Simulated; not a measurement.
**TiO: single-point calculation**

System: TiO (P1, 6 atoms in the cell).
Method: DFT PBEsol, scalar-relativistic, plane waves, PAW, no spin polarisation.

The structure derives from a Materials Project entry. It belongs to a series of runs on one base structure; here: cell sheared at random, sigma 0.1, atoms nudged by 0.01 A. Figures and captions count atoms from 1; the log counts them from 0 in places.

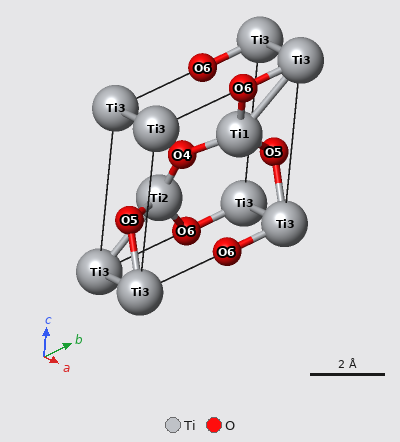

Fig. 1: The structure as given in the input (ball-and-stick view of the cell of the calculation, set on other vectors, seen slightly off an axis; atoms are numbered from 1 in the order of the input). An atom can appear more than once, as a periodic image.

Input file:
```yaml
crystal:
  lattice:
    - [4.9765023851, 0.6034016471, -0.8322222717]
    - [-1.9656900375, 4.0583220454, -0.0274488327]
    - [-0.4759874992, -0.2929394928, 2.7821226764]
  atoms:
    - { symbol: Ti, position: [0.6698908717, 0.3360728813, 0.497423645] }
    - { symbol: Ti, position: [0.3357057736, 0.6674268413, 0.5021077886] }
    - { symbol: Ti, position: [0.0010602988, -0.00248834, 0.003018278] }
    - { symbol: O, position: [0.6022762504, 0.6029257308, 0.0005889832] }
    - { symbol: O, position: [0.3936170651, 0.0014977719, -0.0028927913] }
    - { symbol: O, position: [-0.0025502596, 0.3945651147, -0.0002459034] }
basis:
  ecutwfc: 420
kpoints:
  mp_grid: { grid: [12, 12, 12] }
hamiltonian:
  xc: pbesol
scf:
  occupations: { method: gaussian, width: 0.15 }
output:
  forces: true
  stress: true
  eigenvalues: true
```

Machine: 2 threads of Arm Neoverse V2, 24 GiB of memory available, shared host.

Launched with:
```bash
dft run input.yaml --threads 2 --pin off --max-ram 5120MiB --backend cpu --events-out ev --progress --plain --runs-dir out
```

Log:
```
Engine: dft, aarch64-unknown-linux-gnu
Pseudopotentials: kind: paw
Pseudopotential: Ti, paw, valence charge 12, recommended cutoff 420 eV (normal), Ti.paw
Pseudopotential: O, paw, valence charge 6, recommended cutoff 420 eV (normal), O.paw
Functional definition: PBEsol
  exchange = pbesol_x
  correlation = pbesol_c
Crystal: 6 atoms, lattice volume = 57.369 Å³
Basis set: ecut = 420 eV, 1125 PW (Γ), exchange–correlation on 72×64×40 points (8 copies of the dense FFT grid, shifted against one another)
Bands: 33, of which v1, the nominal top of the filled ones, is band 27 counted from 1 (26 counted from 0)
Symmetry: 1 space group operations
Space group: P1 (ITA 1), of the structure as read, at distance tolerance 3.9e-5 Å
k-points: 868 of 1728 (time reversal used)
Non-local potential: Ti, projectors of the file, l = 0: 3, l = 1: 2, l = 2: 3, l = 3: 1
Non-local potential: O, projectors of the file, l = 0: 2, l = 1: 2, l = 2: 1
PAW form: soft (Blöchl's): semilocal exchange-correlation on the pseudo side does not see the compensation charge
PAW frozen core: Ti, regenerated for the run's functional, and the local potential with it (the file was generated under x = pbe(κ = 0.804, μ = 0.2195149727645171), c = pbe(β = 0.06672455060314922))
PAW frozen core: O, regenerated for the run's functional, and the local potential with it (the file was generated under x = pbe(κ = 0.804, μ = 0.2195149727645171), c = pbe(β = 0.06672455060314922))
PAW one-centre angular grid: Ti, 590 points (default); XC on 64 Gauss nodes
PAW one-centre angular grid: O, 110 points (default); XC on 64 Gauss nodes
Initial density: superposition of atomic densities (neutral atoms: chi_scale 0, normalization atom), corrected by the library's trained network
Initial wavefunctions: pseudopotential atomic-orbital guess
Functional: x = pbesol(κ = 0.804, μ = 0.12345679012345678), c = pbesol(β = 0.046)
SCF iter   1: F=—  HF=-9107.507549 eV  |F-HF|=—  |Δ(HF+E_count)|=         —  Δρ=2.04e-2  dr2=1.69e-1  ethr=1.77e-3  ⟨swp⟩=4.4  Hψ=111482  notcnv=0
preconditioner: auto → Kerker (q_TF=auto, 2.701 Å⁻¹)  [metal: Δε(μ)=0.001 eV  Ē_g=10.140 eV  σ=0.150 eV  W_gap=0.00  n_scr=18 (ndim 8)  ℏωp=26.9 eV  f_vac=0.000  D(μ)=3.73/eV (n_scr^D=38)]
SCF iter   2: F=—  HF=-9107.466499 eV  |F-HF|=—  |Δ(HF+E_count)|=   4.10e-2  Δρ=8.37e-3  dr2=3.50e-2  ethr=3.14e-4  ⟨swp⟩=3.0  Hψ=52307  notcnv=0  defer=530
SCF iter   3: F=—  HF=-9107.458135 eV  |F-HF|=—  |Δ(HF+E_count)|=   8.36e-3  Δρ=2.22e-3  dr2=3.70e-3  ethr=6.49e-5  ⟨swp⟩=2.2  Hψ=39915  notcnv=0  defer=530
SCF iter   4: F=—  HF=-9107.457332 eV  |F-HF|=—  |Δ(HF+E_count)|=   8.03e-4  Δρ=5.32e-4  dr2=2.20e-4  ethr=6.85e-6  ⟨swp⟩=2.9  Hψ=42746  notcnv=0  defer=530
SCF iter   5: F=—  HF=-9107.457282 eV  |F-HF|=—  |Δ(HF+E_count)|=   5.03e-5  Δρ=1.61e-4  dr2=1.89e-5  ethr=4.07e-7  ⟨swp⟩=2.7  Hψ=45113  notcnv=0  defer=530
SCF iter   6: F=—  HF=-9107.457287 eV  |F-HF|=—  |Δ(HF+E_count)|=   5.32e-6  Δρ=4.30e-5  dr2=1.34e-6  ethr=3.50e-8  ⟨swp⟩=2.0  Hψ=39284  notcnv=0  defer=536
SCF iter   7: F=—  HF=-9107.457287 eV  |F-HF|=—  |Δ(HF+E_count)|=   2.61e-7  Δρ=1.24e-5  dr2=1.11e-7  ethr=2.49e-9  ⟨swp⟩=2.0  Hψ=39022  notcnv=0  defer=536
SCF iter   8: F=-9107.457287 eV  HF=-9107.457287 eV  |F-HF|=7.51e-9  |Δ(HF+E_count)|=   2.34e-8  Δρ=4.41e-6  dr2=1.18e-8  ethr=1.85e-10  ⟨swp⟩=7.3  Hψ=102567  notcnv=0
SCF 1 converged in 8 iterations: F = -9107.457287 eV  dr2 = 1.18e-8
  greatest PAW one-centre occupation: 0.999 electrons in one spin orbital (limit 2), on the Ti atom at site 0 (counted from 0), in its partial waves of l = 0
```

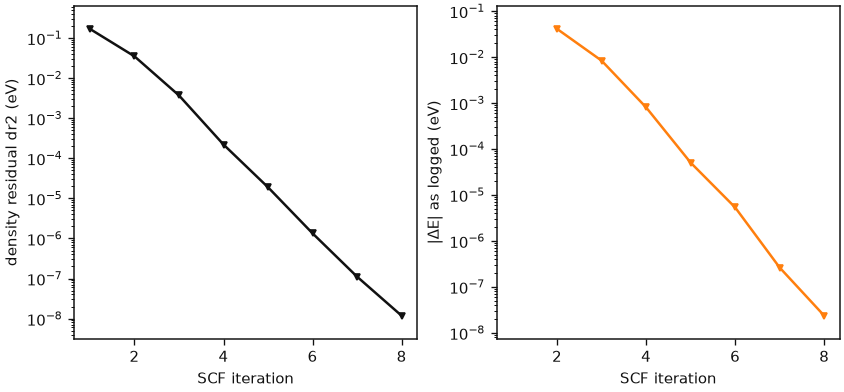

Fig. 2: Convergence of the self-consistent field: density residual dr2 and size of the energy change against the SCF iteration. The residual falls at every step.

```
SCF converged after 8 iterations
Free energy (F): -9107.457287 eV
Harris-Foulkes:  -9107.457287 eV  (|F-HF|=7.51e-9)
Internal energy: -9107.413983 eV  (E = F + TS)
E sigma→0 (E₀):  -9107.435635 eV
Entropy (-TS):   -0.043304 eV (-7.217 meV/atom)
Fermi energy:    17.054554 eV
--- Per-component energies (eV) ---
  E_band       = -289.844621
  E_kinetic    = 1380.071244
  E_local      = -2988.954273  (includes V_loc(G=0)·N_el)
  E_nonlocal   = 176.579378
  E_hartree    = 1213.925953
  E_xc         = -518.541389
  E_vxc        = -658.441329  (∫ρ·V_xc dr)
  E_paw        = -3530.737141  (= ΣΔE_a)
  E_vpaw       = -626.958775  (= ΣTr[D̂ρ^β])
  E_aug_tail   = 0.007872  (compensation charges beyond the density's cutoff)
  E_ewald      = -4840.289644
  E_core_change = 0.524017  (= ΣΔE_core)
  E_smearing   = -0.043304  (= −TS)
  E_closure    = 0.000000  (closes the sum)
  Σ components = -9107.457287   (vs F -9107.457287, Δ=0.00e0)
--- Forces (eV/Å), atoms counted from 1 ---
  atom   1  Ti    -2.46060368    -0.63373064    -1.55294027
  atom   2  Ti    -2.33912097     2.61633186    -3.45083092
  atom   3  Ti     0.72861601    -2.65077826     0.18066281
  atom   4  O      3.73293754     0.10448760     2.54047114
  atom   5  O     -1.22220422    -1.04098537     0.03695513
  atom   6  O      1.56037509     1.60470347     2.24568470
  max |Σ_I F_I| component: 2.87e-5 eV/Å
--- Stress (GPa, compression-positive) ---
       56.876263     -21.694189      48.155819
      -21.694189      33.422170      14.213105
       48.155818      14.213103      58.458107
  P = ⅓ Tr σ = 49.5855 GPa (495.855 kbar)
--- Band table (eV; the first three rows and the last of 868) ---
  k-point 0: bands = ["-40.2151", "-40.0734", "-39.6895", "-17.3396", "-17.0978", "-16.8195", "-16.7141", "-16.4952", "-16.4324", "-16.2552", "-16.0700", "-15.6707", "-5.1324", "-3.2826", "-3.1051", "7.7047", "8.6893", "9.3035", "9.6787", "10.0744", "10.4494", "10.7046", "11.3167", "11.8360", "14.4576", "16.0819", "16.5138", "16.6221", "17.2125", "17.5540", "18.6538", "18.7456", "19.2194"]
  k-point 1: bands = ["-40.2087", "-40.0700", "-39.6863", "-17.3265", "-17.1015", "-16.8299", "-16.6970", "-16.5304", "-16.4614", "-16.2579", "-16.0784", "-15.6977", "-5.0216", "-3.3352", "-3.1299", "7.8148", "8.6708", "9.2829", "9.6220", "9.9806", "10.4661", "10.5954", "11.1444", "11.7999", "14.7369", "16.2064", "16.4458", "16.6727", "17.2673", "17.7024", "18.5272", "18.9254", "19.1402"]
  k-point 2: bands = ["-40.1912", "-40.0606", "-39.6774", "-17.2932", "-17.1305", "-16.8591", "-16.6650", "-16.6148", "-16.5087", "-16.2671", "-16.1043", "-15.7679", "-4.7183", "-3.4796", "-3.1948", "8.0902", "8.5261", "9.2792", "9.5004", "9.7807", "10.1778", "10.5729", "10.8570", "11.6803", "15.3613", "16.3328", "16.5989", "16.8282", "17.4659", "17.8528", "18.3378", "19.0092", "19.2579"]
  k-point 867: bands = ["-40.0988", "-40.0403", "-39.6420", "-17.4669", "-17.3806", "-16.9690", "-16.7730", "-16.5318", "-16.4276", "-16.3347", "-16.2630", "-15.9307", "-3.9637", "-3.7266", "-3.1340", "8.0224", "8.3283", "8.5031", "9.0064", "9.3120", "9.8022", "10.2077", "10.6860", "11.0190", "15.8758", "16.8090", "17.1561", "17.4112", "18.0496", "18.9310", "19.4244", "19.7440", "19.8394"]
```

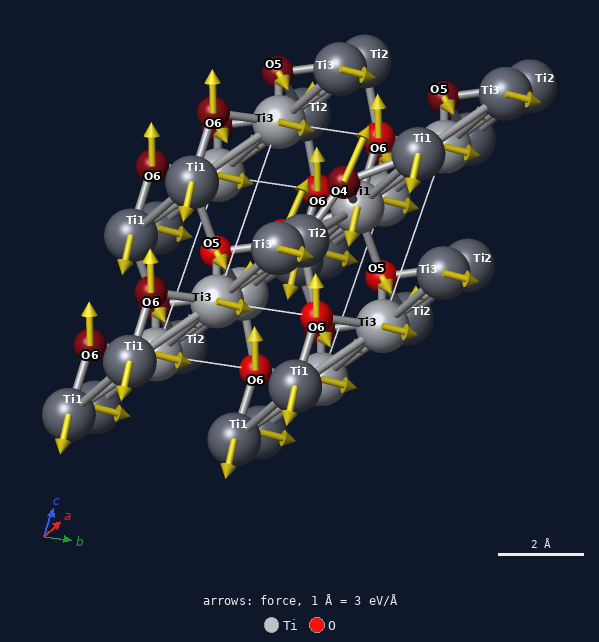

Fig. 3: Forces on the atoms as yellow arrows (ball-and-stick view of the cell of the calculation, set on other vectors, seen at an oblique angle; neighbours outside the cell are drawn fainter; atoms are numbered from 1 in the order of the input). The largest act on Ti2 (4.92 eV/Å); O4 (4.52 eV/Å); O6 (3.17 eV/Å); Ti1 (2.98 eV/Å), among others. The geometry is not a stationary point of this energy.

Results in brief:

| quantity | value |
| --- | --- |
| outcome | converged |
| space group (tolerance 0.01 Å) | P1 (1) |
| electrons treated | 54 |
| free energy | −9107.4573 eV |
| Fermi energy | 17.055 eV |
| gap on the k-point mesh | none (metallic) |
| pressure | 49.59 GPa |
| largest force (length of the vector) | 4.922 eV/Å |
| wall time | 66 s (CPU time 2.2 min) |
| peak memory | 1.4 GiB |

Remarks:

The cell is under a pressure of 50 GPa at this level, so it is not at its equilibrium volume.
